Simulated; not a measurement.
**C2H6BClS: one molecule under many settings**

Aim: run C2H6BClS under a spread of inputs, and see what each costs and gives.

Computed with an electronic-structure code, Gaussian basis. Level: the settings change from run to run.

**1. The geometry**

The geometry comes from an earlier relaxation with PBE0-D4 in a triple-zeta def2 set; it is a stationary point, not always the lowest conformer.

11 atoms, charge 0, spin multiplicity 1.

Atoms are counted from 1 here; the program's logs count them from 0.

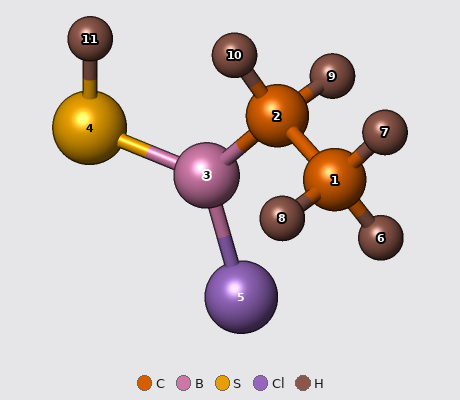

The structure; carbon orange, boron pink, sulfur amber, chlorine purple, hydrogen brown; atoms are numbered from 1 in the order of the file.

**2. PBE0-DH/aug-cc-pVTZ**

File in.yaml:

```yaml
crystal:
  periodic: [false, false, false]
  atoms:
    - {symbol: C, position_ang: [-1.015890, -0.310814, -1.056769]}
    - {symbol: C, position_ang: [0.057895, -0.517149, 0.007169]}
    - {symbol: B, position_ang: [0.824499, 0.766545, 0.467975]}
    - {symbol: S, position_ang: [1.445781, 1.043141, 2.125961]}
    - {symbol: Cl, position_ang: [1.190815, 2.053196, -0.681460]}
    - {symbol: H, position_ang: [-0.602393, 0.161464, -1.949318]}
    - {symbol: H, position_ang: [-1.462002, -1.261984, -1.354692]}
    - {symbol: H, position_ang: [-1.818721, 0.332241, -0.688834]}
    - {symbol: H, position_ang: [0.833062, -1.192048, -0.386716]}
    - {symbol: H, position_ang: [-0.359218, -1.037329, 0.875330]}
    - {symbol: H, position_ang: [0.971371, -0.094265, 2.661754]}
basis:
  gaussian: {orbitals: aug-cc-pVTZ}
hamiltonian: {xc: {name: PBE0-DH}}
output: {forces: true}
```

Run with:

```
$ dft run in.yaml --threads 4 --pin off --events-out ev --progress --plain --max-ram 10444MiB
```

The log of the run (excerpt; [...] marks lines left out):

```text
Functional definition: PBE0-DH
  name "PBE0-DH"
  cite "Brémond & Adamo, J. Chem. Phys. 135, 024106 (2011) doi:10.1063/1.3604569"
  cite "Perdew, Burke & Ernzerhof, Phys. Rev. Lett. 77, 3865 (1996) doi:10.1103/PhysRevLett.77.3865"
[...]
2111 factors; integrals over basis functions are off by at most 8.3e-4 eV
[...]
mean field -26194.97686316 eV, -962.6476441279 hartree, gradient 8.0e-7 eV, S^2 0.000000; 0 other end points of the search recorded, 0 dependent functions left out
13 core orbitals not correlated: weight in the atoms' cores, before any rotation towards them, 1.000 or more for the frozen orbitals, at most 0.000 for the correlated occupied ones
reference -26194.97689752 eV, -962.6476453909 hartree; 15, 15 occupied and 348, 348 virtual orbitals, 2111 factors
second order -27.93467018 eV of doubles, -0.00000000 eV of singles
[...]
Total energy: -26198.46873130 eV, -962.7759679153 hartree
Atom 0 at    -1.015890    -0.310814    -1.056769 Å, force    -0.039777     0.019421    -0.044622 eV/Å
Atom 1 at     0.057895    -0.517149     0.007169 Å, force    -0.001428    -0.106146     0.006943 eV/Å
Atom 2 at     0.824499     0.766545     0.467975 Å, force    -0.031710    -0.033052    -0.039521 eV/Å
Atom 3 at     1.445781     1.043141     2.125961 Å, force    -0.037635    -0.096178     0.044001 eV/Å
Atom 4 at     1.190815     2.053196    -0.681460 Å, force    -0.008588    -0.021631     0.012428 eV/Å
Atom 5 at    -0.602393     0.161464    -1.949318 Å, force    -0.046749    -0.061502     0.118899 eV/Å
Atom 6 at    -1.462002    -1.261984    -1.354692 Å, force     0.064008     0.122836     0.045173 eV/Å
Atom 7 at    -1.818721     0.332241    -0.688834 Å, force     0.104559    -0.083838    -0.043485 eV/Å
Atom 8 at     0.833062    -1.192048    -0.386716 Å, force    -0.094905     0.093594     0.046687 eV/Å
Atom 9 at    -0.359218    -1.037329     0.875330 Å, force     0.053173     0.074472    -0.107508 eV/Å
Atom 10 at     0.971371    -0.094265     2.661754 Å, force     0.039053     0.092024    -0.038996 eV/Å
Dipole moment:    -0.178272    -0.399161     0.095616 e Å
```

Run time: 45 s. Hardware: 4 threads of Arm Neoverse V1, shared host; peak memory 1.9 GiB.

Largest force 0.146 eV/Å, dipole 2.15 D.

**3. RPBE/aug-pcseg-2**

in.yaml, as its differences from that of step 2:

```diff
@@ -15,4 +15,4 @@
 basis:
-  gaussian: {orbitals: aug-cc-pVTZ}
-hamiltonian: {xc: {name: PBE0-DH}}
+  gaussian: {orbitals: aug-pcseg-2}
+hamiltonian: {xc: {name: RPBE}}
 output: {forces: true}
```

The command is unchanged.

The log of the run (excerpt; [...] marks lines left out):

```text
Functional definition: RPBE
  name "RPBE"
  cite "Hammer, Hansen & Nørskov, Phys. Rev. B 59, 7413 (1999) doi:10.1103/PhysRevB.59.7413"
  cite "Perdew, Burke & Ernzerhof, Phys. Rev. Lett. 77, 3865 (1996) doi:10.1103/PhysRevLett.77.3865"
[...]
1619 factors; their error is unknown
[...]
mean field -26208.82516804 eV, -963.1565599456 hartree, gradient 5.3e-5 eV, S^2 0.000000; 0 other end points of the search recorded, 0 dependent functions left out
[...]
reference -26208.82524262 eV, -963.1565626864 hartree; 28, 28 occupied and 348, 348 virtual orbitals, 1619 factors
Total energy: -26208.82524262 eV, -963.1565626864 hartree
Atom 0 at    -1.015890    -0.310814    -1.056769 Å, force    -0.171931    -0.020747    -0.170184 eV/Å
Atom 1 at     0.057895    -0.517149     0.007169 Å, force     0.066907    -0.079624     0.104739 eV/Å
Atom 2 at     0.824499     0.766545     0.467975 Å, force    -0.028556    -0.074743     0.017025 eV/Å
Atom 3 at     1.445781     1.043141     2.125961 Å, force     0.276428     0.326544     0.344097 eV/Å
Atom 4 at     1.190815     2.053196    -0.681460 Å, force     0.145516     0.411030    -0.317615 eV/Å
Atom 5 at    -0.602393     0.161464    -1.949318 Å, force     0.055125     0.085691    -0.212453 eV/Å
Atom 6 at    -1.462002    -1.261984    -1.354692 Å, force    -0.121441    -0.216557    -0.086247 eV/Å
Atom 7 at    -1.818721     0.332241    -0.688834 Å, force    -0.199360     0.139191     0.067696 eV/Å
Atom 8 at     0.833062    -1.192048    -0.386716 Å, force     0.164900    -0.178678    -0.086036 eV/Å
Atom 9 at    -0.359218    -1.037329     0.875330 Å, force    -0.090199    -0.141032     0.188682 eV/Å
Atom 10 at     0.971371    -0.094265     2.661754 Å, force    -0.097388    -0.251075     0.150298 eV/Å
Dipole moment:    -0.160951    -0.370201     0.092081 e Å
```

It took 6.5 s on 4 threads of Arm Neoverse V1, shared host; peak memory 0.7 GiB.

Largest force 0.549 eV/Å, dipole 1.99 D.

**4. PBE0-DH/cc-pVTZ**

Set apart from the defaults: atoms shaken by 0.15 Å, high accuracy.

File in.yaml:

```yaml
crystal:
  periodic: [false, false, false]
  atoms:
    - {symbol: C, position_ang: [-1.009026, -0.477003, -0.911360]}
    - {symbol: C, position_ang: [-0.032426, -0.422261, 0.285157]}
    - {symbol: B, position_ang: [0.726944, 0.749306, 0.389408]}
    - {symbol: S, position_ang: [1.427214, 1.381551, 2.325733]}
    - {symbol: Cl, position_ang: [1.166252, 1.840395, -0.712057]}
    - {symbol: H, position_ang: [-0.573529, 0.143108, -1.763445]}
    - {symbol: H, position_ang: [-1.227784, -1.162671, -1.333892]}
    - {symbol: H, position_ang: [-2.106955, 0.330611, -0.559539]}
    - {symbol: H, position_ang: [0.867468, -1.028835, -0.310122]}
    - {symbol: H, position_ang: [-0.469333, -0.914182, 0.786496]}
    - {symbol: H, position_ang: [1.236461, -0.099087, 2.724185]}
basis:
  gaussian: {orbitals: cc-pVTZ}
hamiltonian: {xc: {name: PBE0-DH}}
accuracy: high
```

Same command.

The log of the run (excerpt; [...] marks lines left out):

```text
Functional definition: PBE0-DH
  name "PBE0-DH"
  cite "Brémond & Adamo, J. Chem. Phys. 135, 024106 (2011) doi:10.1063/1.3604569"
  cite "Perdew, Burke & Ernzerhof, Phys. Rev. Lett. 77, 3865 (1996) doi:10.1103/PhysRevLett.77.3865"
[...]
4253 factors; integrals over basis functions are off by at most 8.1e-9 eV
[...]
mean field -26187.17370057 eV, -962.3608831921 hartree, gradient 5.2e-8 eV, S^2 0.000000; 0 other end points of the search recorded, 0 dependent functions left out
13 core orbitals not correlated: weight in the atoms' cores, before any rotation towards them, 1.000 or more for the frozen orbitals, at most 0.000 for the correlated occupied ones
reference -26187.17370244 eV, -962.3608832609 hartree; 15, 15 occupied and 214, 214 virtual orbitals, 4253 factors
second order -27.97136538 eV of doubles, -0.00000000 eV of singles
Total energy: -26190.67012311 eV, -962.4893743507 hartree
```

Wall time 21 s (4 threads of Arm Neoverse V1, shared host); peak memory 1.8 GiB.

**5. B97/x2c-TZVPPall**

Set apart from the defaults: charge +1, multiplicity 2, restricted open-shell orbitals, a point charge of 1.00 e beside it, the search for lower states set to light.

File in.yaml:

```yaml
crystal:
  periodic: [false, false, false]
  atoms:
    - {symbol: C, position_ang: [-1.015890, -0.310814, -1.056769]}
    - {symbol: C, position_ang: [0.057895, -0.517149, 0.007169]}
    - {symbol: B, position_ang: [0.824499, 0.766545, 0.467975]}
    - {symbol: S, position_ang: [1.445781, 1.043141, 2.125961]}
    - {symbol: Cl, position_ang: [1.190815, 2.053196, -0.681460]}
    - {symbol: H, position_ang: [-0.602393, 0.161464, -1.949318]}
    - {symbol: H, position_ang: [-1.462002, -1.261984, -1.354692]}
    - {symbol: H, position_ang: [-1.818721, 0.332241, -0.688834]}
    - {symbol: H, position_ang: [0.833062, -1.192048, -0.386716]}
    - {symbol: H, position_ang: [-0.359218, -1.037329, 0.875330]}
    - {symbol: H, position_ang: [0.971371, -0.094265, 2.661754]}
basis:
  gaussian: {orbitals: x2c-TZVPPall, point_charges: [{charge: 1.00, position_ang: [5.309, 0.761, 0.531]}]}
total_charge: 1
magnetization: {spin_polarized: false, initial_magnetization: 1}
hamiltonian: {xc: {name: B97}}
scf: {lower_state_search: light}
```

Same command.

The log of the run (excerpt; [...] marks lines left out):

```text
Functional definition: B97
  name "B97"
  cite "Becke, J. Chem. Phys. 107, 8554 (1997) doi:10.1063/1.475007"
[...]
      + integral(e_c_pw_opposite_spin*poly(b97_u_opposite, cos0, cos1, cos2))
1485 factors; their error is unknown
[...]
mean field -26262.82990979 eV, -965.1411975992 hartree, gradient 8.7e-6 eV, S^2 0.750000; 10 other end points of the search recorded, 0 dependent functions left out
reference -26262.82993579 eV, -965.1411985546 hartree; 28, 27 occupied and 233, 234 virtual orbitals, 1485 factors
Total energy: -26262.82993579 eV, -965.1411985546 hartree
Relativity: scalar
```

It took 43 s on 4 threads of Arm Neoverse V1, shared host; peak memory 1.3 GiB.

**6. PBE0/aug-cc-pVTZ**

Options: D3(BJ) with three-body dispersion, high accuracy.

in.yaml, as its differences from that of step 5:

```diff
@@ -15,6 +15,5 @@
 basis:
-  gaussian: {orbitals: x2c-TZVPPall, point_charges: [{charge: 1.00, position_ang: [5.309, 0.761, 0.531]}]}
-total_charge: 1
-magnetization: {spin_polarized: false, initial_magnetization: 1}
-hamiltonian: {xc: {name: B97}}
-scf: {lower_state_search: light}
+  gaussian: {orbitals: aug-cc-pVTZ}
+hamiltonian: {xc: {name: PBE0}, dispersion: d3bjatm}
+accuracy: high
+output: {forces: true}
```

Same command.

The log of the run (excerpt; [...] marks lines left out):

```text
Functional definition: PBE0
  name "PBE0"
  cite "Adamo & Barone, J. Chem. Phys. 110, 6158 (1999) doi:10.1063/1.478522"
  cite "Perdew, Burke & Ernzerhof, Phys. Rev. Lett. 77, 3865 (1996) doi:10.1103/PhysRevLett.77.3865"
  parent pbe
[...]
5599 factors; integrals over basis functions are off by at most 3.3e-9 eV
[...]
mean field -26199.08290770 eV, -962.7985384817 hartree, gradient 3.1e-8 eV, S^2 0.000000; 0 other end points of the search recorded, 0 dependent functions left out
[...]
reference -26199.08291294 eV, -962.7985386744 hartree; 28, 28 occupied and 348, 348 virtual orbitals, 5599 factors
Total energy: -26199.32406821 eV, -962.8074009672 hartree
Atom 0 at    -1.015890    -0.310814    -1.056769 Å, force    -0.022119     0.002153    -0.024268 eV/Å
Atom 1 at     0.057895    -0.517149     0.007169 Å, force     0.006372    -0.021665     0.014072 eV/Å
Atom 2 at     0.824499     0.766545     0.467975 Å, force    -0.044822    -0.072077    -0.031479 eV/Å
Atom 3 at     1.445781     1.043141     2.125961 Å, force     0.041626     0.045972     0.052384 eV/Å
Atom 4 at     1.190815     2.053196    -0.681460 Å, force     0.013181     0.053385    -0.050003 eV/Å
Atom 5 at    -0.602393     0.161464    -1.949318 Å, force    -0.008725    -0.010219     0.021766 eV/Å
Atom 6 at    -1.462002    -1.261984    -1.354692 Å, force     0.012247     0.022995     0.007403 eV/Å
Atom 7 at    -1.818721     0.332241    -0.688834 Å, force     0.020555    -0.013951    -0.007392 eV/Å
Atom 8 at     0.833062    -1.192048    -0.386716 Å, force    -0.017062     0.018211     0.010668 eV/Å
Atom 9 at    -0.359218    -1.037329     0.875330 Å, force     0.015103     0.015231    -0.017845 eV/Å
Atom 10 at     0.971371    -0.094265     2.661754 Å, force    -0.016356    -0.040036     0.024694 eV/Å
Dipole moment:    -0.174311    -0.393373     0.094934 e Å
```

Wall time 60 s (4 threads of Arm Neoverse V1, shared host); peak memory 5.1 GiB.

Largest force 0.091 eV/Å, dipole 2.12 D.

(Continued in part 2 of 2.)
